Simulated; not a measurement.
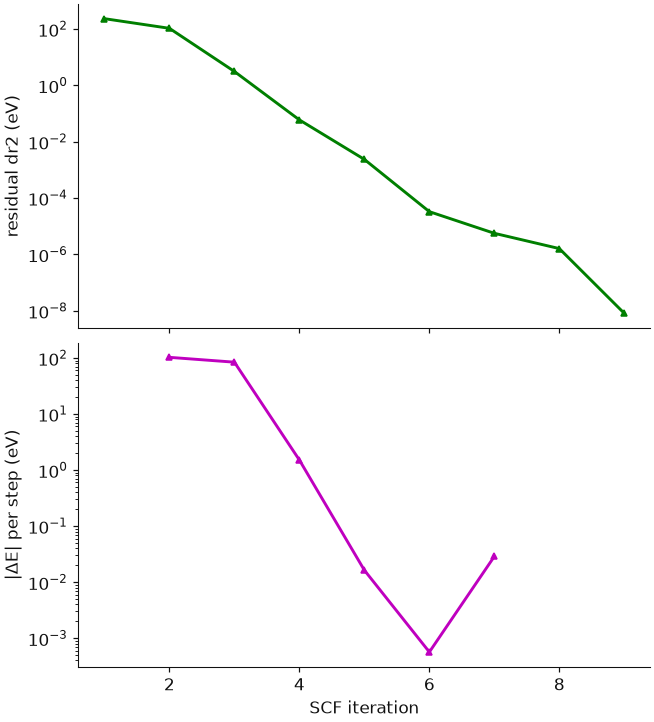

The plot shows the SCF iterations of a calculation: density residual dr2, step-to-step change of the Harris–Foulkes energy. Energy differences below 3 × 10⁻⁶ eV aren't drawn. The starting density is a sum of atomic densities corrected by a trained network.

Sc (2 atoms in the cell), run with an electronic-structure code.

```
crystal:
  lattice:
    - [3.164534309, 0.0, 0.0]
    - [-1.5822671544, 2.7405671027, 0.0]
    - [0.0, 0.0, 5.5124352]
  atoms:
    - { symbol: Sc, position: [0.3333333333, 0.6666666667, 0.25] }
    - { symbol: Sc, position: [0.6666666667, 0.3333333333, 0.75] }
basis:
  ecutwfc: "50 eV"
kpoints:
  mp_grid: { grid: [15, 15, 8] }
hamiltonian:
  xc: pbe
scf:
  occupations: { method: gaussian, width: 0.1 }
  max_iter: 60
output:
  forces: true
  eigenvalues: true
  stress: true
```

Launched with:
```bash
dft run input.yaml --threads 1 --pin off --max-ram 1331MiB --backend cpu --events-out ev --progress --plain --runs-dir out
```

**Did the calculation converge?**

Converged, in 9 iterations. The residual falls at every step. From the first spectrum the program read the system as a metal and chose the Kerker preconditioner.

**What is the residual at the start and at the end?**

It starts near 200 and ends near 8 × 10⁻⁹ eV.

**Is anything amiss with this input?**

The input holds a fault (a cutoff far too low). The SCF closed all the same, which doesn't make the results meaningful for the real system.

Time and hardware: the run behind this (2 atoms in its input) needed 5.9 s of wall time on one thread (processor not recorded). The program was a development build.
